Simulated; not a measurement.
**CH2ClI: single points with varied inputs**

Aim: run CH2ClI under a spread of inputs, and see what each costs and gives.

Computed with an electronic-structure code, Gaussian basis. Level: the settings change from run to run.

**Experimental background.**

Chloroiodomethane has been studied in the gas phase by photoionisation. Mass-analysed threshold ionisation in earlier work gave an adiabatic ionisation energy of 9.7506 ± 0.0006 eV [1]. The onset of the parent-ion yield, measured with synchrotron radiation on an effusive beam at 298 K, is 9.71 ± 0.01 eV [1]. The source regards the two as consistent [1], though they differ by 0.04 eV, more than the stated uncertainties. The electron is removed from the iodine nonbonding orbitals, leaving the cation in its ground state [1].

Photoionisation efficiency curves from the same beam experiment gave appearance energies for the fragment ions. Loss of iodine, forming CH₂Cl⁺, begins at 10.79 ± 0.01 eV, and loss of chlorine, forming CH₂I⁺, at 11.66 ± 0.03 eV [1]. The source attributes the former to direct breaking of the C–I bond [1]. Spin–orbit coupling in the free iodine atom lowers this threshold by roughly 0.3 eV relative to a calculation that omits it.

I⁺ appears at 13.15 ± 0.19 eV and ICl⁺ at 15.01 ± 0.02 eV [1]. Both lie above the adiabatic thresholds calculated for barrierless dissociation, ICl⁺ by much the more [1], and they are upper limits to the reaction energies.

For the electronic ground state, earlier experimental work gave a C–Cl length of 1.774 Å, a C–I length of 2.137 Å and a Cl–C–I angle of 112.5° [1].

Sources

[1] "VUV Photofragmentation of Chloroiodomethane: The Iso-CH2I–Cl and Iso-CH2Cl–I Radical Cation Formation" (2020, doi:10.1021/acs.jpca.0c05754)

This is context; the session makes no direct comparison.

## Step 1: The geometry

The structure was relaxed beforehand with PBE0-D4 in a triple-zeta def2 set. I takes a core potential in def2 sets; no spin-orbit term is included.

5 atoms, charge 0, spin multiplicity 1.

Atoms are counted from 1 here; the program's logs count them from 0.

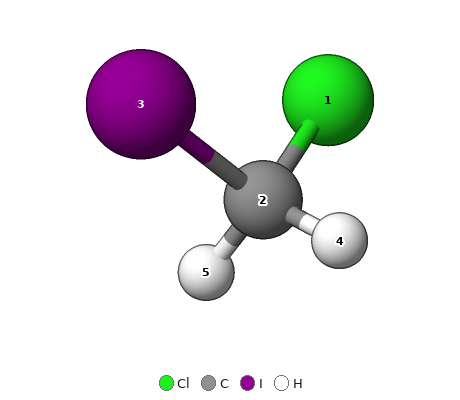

The geometry (chlorine green, carbon grey, iodine purple, hydrogen white); atoms are numbered from 1 in the order of the file.

## Step 2: B2GP-PLYP/def2-TZVPD

in.yaml reads:

```yaml
crystal:
  periodic: [false, false, false]
  atoms:
    - {symbol: Cl, position_ang: [-1.472334, 0.178774, 0.859606]}
    - {symbol: C, position_ang: [-0.050870, 0.087521, -0.163541]}
    - {symbol: I, position_ang: [1.563925, -1.014617, 0.694941]}
    - {symbol: H, position_ang: [0.320779, 1.090432, -0.344081]}
    - {symbol: H, position_ang: [-0.311601, -0.415809, -1.088325]}
basis:
  gaussian: {orbitals: def2-TZVPD}
hamiltonian: {xc: {name: B2GP-PLYP}}
```

On the command line:

```sh
dft run in.yaml --threads 4 --pin off --events-out ev --progress --plain --max-ram 10444MiB
```

What it wrote:

```text
Functional definition: B2GP-PLYP
  name "B2GP-PLYP"
  cite "Karton, Tarnopolsky, Lamère, Schatz & Martin, J. Phys. Chem. A 112, 12868 (2008) doi:10.1021/jp801805p"
  cite "Becke, Phys. Rev. A 38, 3098 (1988) doi:10.1103/PhysRevA.38.3098"
  cite "Lee, Yang & Parr, Phys. Rev. B 37, 785 (1988) doi:10.1103/PhysRevB.37.785"
  parameter a = 0.65
  parameter c = 0.36
  exchange = (1 - a)*b88_x + a*exact_x
  correlation = (1 - c)*lyp_c + c*(mp2_os + mp2_ss)
1188 factors; integrals over basis functions are off by at most 1.0e-3 eV
mean field evaluation 1: about -21672.1455 eV, gradient 1.4e1 eV
mean field evaluation 2: about -21672.1823 eV, gradient 1.4e1 eV
mean field evaluation 4: about -21672.6444 eV, gradient 3.7e0 eV
mean field evaluation 8: about -21672.6735 eV, gradient 5.4e-2 eV
mean field evaluation 16: about -21672.6735 eV, gradient 2.5e-5 eV
mean field -21672.67347493 eV, -796.4560599380 hartree, gradient 9.5e-6 eV, S^2 0.000000; 0 other end points of the search recorded, 0 dependent functions left out
10 core orbitals not correlated: weight in the atoms' cores, before any rotation towards them, 1.000 or more for the frozen orbitals, at most 0.000 for the correlated occupied ones
reference -21672.67358957 eV, -796.4560641509 hartree; 15, 15 occupied and 135, 135 virtual orbitals, 1188 factors
second order -26.39355948 eV of doubles, -0.00000000 eV of singles
Total energy: -21682.17527098 eV, -796.8052445024 hartree
```

Run time: 2.9 s. Hardware: 4 threads of Arm Neoverse V1, shared host; peak memory 0.36 GiB.

## Step 3: CAM-B3LYP/def2-TZVPP

Options: high accuracy.

Changes to in.yaml since step 2:

```diff
@@ -9,3 +9,5 @@
 basis:
-  gaussian: {orbitals: def2-TZVPD}
-hamiltonian: {xc: {name: B2GP-PLYP}}
+  gaussian: {orbitals: def2-TZVPP}
+hamiltonian: {xc: {name: CAM-B3LYP}}
+accuracy: high
+output: {forces: true}
```

The command is unchanged.

What it wrote (excerpt; [...] marks lines left out):

```text
Functional definition: CAM-B3LYP
  name "CAM-B3LYP"
  cite "Yanai, Tew & Handy, Chem. Phys. Lett. 393, 51 (2004) doi:10.1016/j.cplett.2004.06.011"
  cite "Iikura, Tsuneda, Yanai & Hirao, J. Chem. Phys. 115, 3540 (2001) doi:10.1063/1.1383587"
  cite "Becke, Phys. Rev. A 38, 3098 (1988) doi:10.1103/PhysRevA.38.3098"
  cite "Lee, Yang & Parr, Phys. Rev. B 37, 785 (1988) doi:10.1103/PhysRevB.37.785"
  cite "Vosko, Wilk & Nusair, Can. J. Phys. 58, 1200 (1980) doi:10.1139/p80-159"
[...]
  # Exact exchange under (alpha + beta erf(omega r))/r, Becke's under what is left of 1/r.
[...]
2587 factors; integrals over basis functions are off by at most 3.3e-9 eV
421 factors; integrals over basis functions are off by at most 2.0e-9 eV
[...]
mean field -21693.78906667 eV, -797.2320436216 hartree, gradient 3.0e-8 eV, S^2 0.000000; 0 other end points of the search recorded, 0 dependent functions left out
[...]
reference -21693.78908240 eV, -797.2320441997 hartree; 25, 25 occupied and 126, 126 virtual orbitals, 2587 factors
Total energy: -21693.78908240 eV, -797.2320441997 hartree
Atom 0 at    -1.472334     0.178774     0.859606 Å, force    -0.133101     0.015509     0.081708 eV/Å
Atom 1 at    -0.050870     0.087521    -0.163541 Å, force     0.146835     0.032326    -0.190190 eV/Å
Atom 2 at     1.563925    -1.014617     0.694941 Å, force     0.029255    -0.019514     0.014635 eV/Å
Atom 3 at     0.320779     1.090432    -0.344081 Å, force    -0.068230    -0.125477    -0.008079 eV/Å
Atom 4 at    -0.311601    -0.415809    -1.088325 Å, force     0.025241     0.097156     0.101926 eV/Å
Dipole moment:     0.049315     0.113026    -0.270653 e Å
```

It took 7 s on 4 threads of Arm Neoverse V1, shared host; peak memory 0.7 GiB.

Largest force 0.242 eV/Å, dipole 1.43 D.

## Step 4: rPW86-PBE/def2-mTZVPP

Set apart from the defaults: D3(BJ) with three-body dispersion.

Changes to in.yaml since step 3:

```diff
@@ -9,5 +9,4 @@
 basis:
-  gaussian: {orbitals: def2-TZVPP}
-hamiltonian: {xc: {name: CAM-B3LYP}}
-accuracy: high
+  gaussian: {orbitals: def2-mTZVPP}
+hamiltonian: {xc: {name: rPW86-PBE}, dispersion: d3bjatm}
 output: {forces: true}
```

The command is unchanged.

What it wrote (excerpt; [...] marks lines left out):

```text
Functional definition: rPW86-PBE
  name "rPW86-PBE"
  cite "Murray, Lee & Langreth, J. Chem. Theory Comput. 5, 2754 (2009) doi:10.1021/ct900365q"
  cite "Perdew, Burke & Ernzerhof, Phys. Rev. Lett. 77, 3865 (1996) doi:10.1103/PhysRevLett.77.3865"
  parent pbe
[...]
875 factors; their error is unknown
[...]
mean field -21710.73936529 eV, -797.8549556069 hartree, gradient 4.8e-5 eV, S^2 0.000000; 0 other end points of the search recorded, 0 dependent functions left out
[...]
reference -21710.73944828 eV, -797.8549586564 hartree; 25, 25 occupied and 67, 67 virtual orbitals, 875 factors
Total energy: -21710.85838122 eV, -797.8593293616 hartree
Atom 0 at    -1.472334     0.178774     0.859606 Å, force    -0.763343     0.087082     0.472373 eV/Å
Atom 1 at    -0.050870     0.087521    -0.163541 Å, force     0.052411     0.267331    -0.585575 eV/Å
Atom 2 at     1.563925    -1.014617     0.694941 Å, force     0.716116    -0.459665     0.321812 eV/Å
Atom 3 at     0.320779     1.090432    -0.344081 Å, force     0.038159     0.149689    -0.056346 eV/Å
Atom 4 at    -0.311601    -0.415809    -1.088325 Å, force    -0.043343    -0.044437    -0.152265 eV/Å
Dipole moment:     0.037250     0.111275    -0.256855 e Å
```

Run time: 1.6 s. Hardware: 4 threads of Arm Neoverse V1, shared host.

Largest force 0.910 eV/Å, dipole 1.36 D.

## Step 5: PBE0-DH/def2-TZVP

This run has multiplicity 3, a grid of angular degree 47, high accuracy.

Changes to in.yaml since step 4:

```diff
@@ -9,4 +9,6 @@
 basis:
-  gaussian: {orbitals: def2-mTZVPP}
-hamiltonian: {xc: {name: rPW86-PBE}, dispersion: d3bjatm}
+  gaussian: {orbitals: def2-TZVP, final_grid: {core_spheres: 20, valence_spheres: 16, degree: 47}}
+magnetization: {spin_polarized: true, initial_magnetization: 2}
+hamiltonian: {xc: {name: PBE0-DH}}
+accuracy: high
 output: {forces: true}
```

Launched as before.

What it wrote (excerpt; [...] marks lines left out):

```text
Functional definition: PBE0-DH
  name "PBE0-DH"
  cite "Brémond & Adamo, J. Chem. Phys. 135, 024106 (2011) doi:10.1063/1.3604569"
  cite "Perdew, Burke & Ernzerhof, Phys. Rev. Lett. 77, 3865 (1996) doi:10.1103/PhysRevLett.77.3865"
[...]
2284 factors; integrals over basis functions are off by at most 3.6e-9 eV
[...]
mean field -21679.64222955 eV, -796.7121569467 hartree, gradient 6.8e-9 eV, S^2 2.009984; 4 other end points of the search recorded, 0 dependent functions left out
10 core orbitals not correlated: weight in the atoms' cores, before any rotation towards them, 1.000 or more for the frozen orbitals, at most 0.000 for the correlated occupied ones
reference -21679.64223098 eV, -796.7121569991 hartree; 16, 14 occupied and 104, 106 virtual orbitals, 2284 factors
second order -27.06040692 eV of doubles, -0.00000000 eV of singles
[...]
Total energy: -21683.02478184 eV, -796.8364634506 hartree
Atom 0 at    -1.472334     0.178774     0.859606 Å, force    -0.338218     0.100520     0.083947 eV/Å
Atom 1 at    -0.050870     0.087521    -0.163541 Å, force    -3.236060     1.997376    -1.292724 eV/Å
Atom 2 at     1.563925    -1.014617     0.694941 Å, force     3.445312    -2.268036     1.662700 eV/Å
Atom 3 at     0.320779     1.090432    -0.344081 Å, force     0.095381     0.158666    -0.190597 eV/Å
Atom 4 at    -0.311601    -0.415809    -1.088325 Å, force     0.033584     0.011475    -0.263325 eV/Å
Dipole moment:     0.288329    -0.007393    -0.230031 e Å
```

Run time: 28 s. Hardware: 4 threads of Arm Neoverse V1, shared host; peak memory 0.95 GiB.

Largest force 4.447 eV/Å, dipole 1.77 D, ⟨S²⟩ 2.010.

## Step 6: wB97X/STO-3G

This run has a grid of angular degree 47, high accuracy, the search for lower states set to full.

Changes to in.yaml since step 5:

```diff
@@ -9,6 +9,6 @@
 basis:
-  gaussian: {orbitals: def2-TZVP, final_grid: {core_spheres: 20, valence_spheres: 16, degree: 47}}
-magnetization: {spin_polarized: true, initial_magnetization: 2}
-hamiltonian: {xc: {name: PBE0-DH}}
+  gaussian: {orbitals: STO-3G, final_grid: {core_spheres: 20, valence_spheres: 16, degree: 47}}
+hamiltonian: {xc: {name: wB97X}}
 accuracy: high
+scf: {lower_state_search: full}
 output: {forces: true}
```

Same command.

What it wrote (excerpt; [...] marks lines left out):

```text
Functional definition: wB97X
  name "wB97X"
  cite "Chai & Head-Gordon, J. Chem. Phys. 128, 084106 (2008) doi:10.1063/1.2834918"
  cite "Becke, J. Chem. Phys. 107, 8554 (1997) doi:10.1063/1.475007"
[...]
  # The coefficients of nought are those of the uniform gas.
[...]
      + exact_x_lr(omega)
[...]
      + integral(e_c_pw_opposite_spin*poly(b97_u_opposite, 1, cos1, cos2, cos3, cos4))
653 factors; integrals over basis functions are off by at most 4.3e-9 eV
173 factors; integrals over basis functions are off by at most 1.4e-9 eV
[...]
mean field -199923.41139759 eV, -7347.0498559062 hartree, gradient 3.9e-8 eV, S^2 0.000000; 0 other end points of the search recorded, 0 dependent functions left out
[...]
reference -199923.41139608 eV, -7347.0498558505 hartree; 39, 39 occupied and 4, 4 virtual orbitals, 653 factors
Total energy: -199923.41139608 eV, -7347.0498558505 hartree
Atom 0 at    -1.472334     0.178774     0.859606 Å, force    -1.709504     0.209621     1.028326 eV/Å
Atom 1 at    -0.050870     0.087521    -0.163541 Å, force     1.905448    -0.816702     0.033826 eV/Å
Atom 2 at     1.563925    -1.014617     0.694941 Å, force     0.066639    -0.019705    -0.016743 eV/Å
Atom 3 at     0.320779     1.090432    -0.344081 Å, force     0.018962     0.671273    -0.345874 eV/Å
Atom 4 at    -0.311601    -0.415809    -1.088325 Å, force    -0.281545    -0.044487    -0.699535 eV/Å
Dipole moment:     0.107123     0.128387    -0.350859 e Å
```

It took 1.2 s on 4 threads of Arm Neoverse V1, shared host.

Largest force 2.073 eV/Å, dipole 1.87 D.

[end of part 1 of 2]
